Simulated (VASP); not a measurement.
# The crystal structure of FeS₂

Marcasite (FeS₂) in the orthorhombic space group Pnnm, with a = 4.351 Å, b = 5.320 Å and c = 3.333 Å. Cell and atoms were relaxed with LDA+U in VASP.

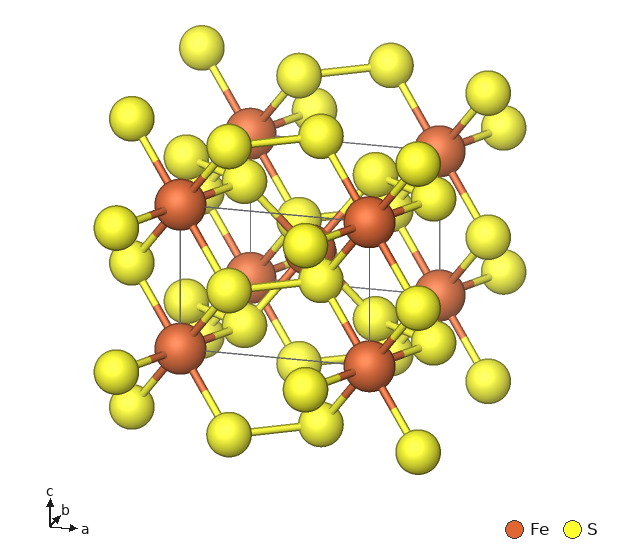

Atoms beyond the cell are drawn where they complete the neighbours of those inside.

**By how many S atoms is Fe surrounded, and in which shape?** Six S, at the corners of an octahedron, 2.19–2.22 Å away.

**And seen from S: to which atoms is it bound?** To three Fe and one S.

The relaxed cell's volume is 4.3 % smaller than the measured one.

Run time: 4.5 min on 8 MPI ranks of AMD EPYC 7R43 (Zen 3), shared host (VASP, cell relaxation, LDA+U, spin-polarised, FeS2, 6 atoms, k-mesh 6×5×8, cutoff 400 eV).
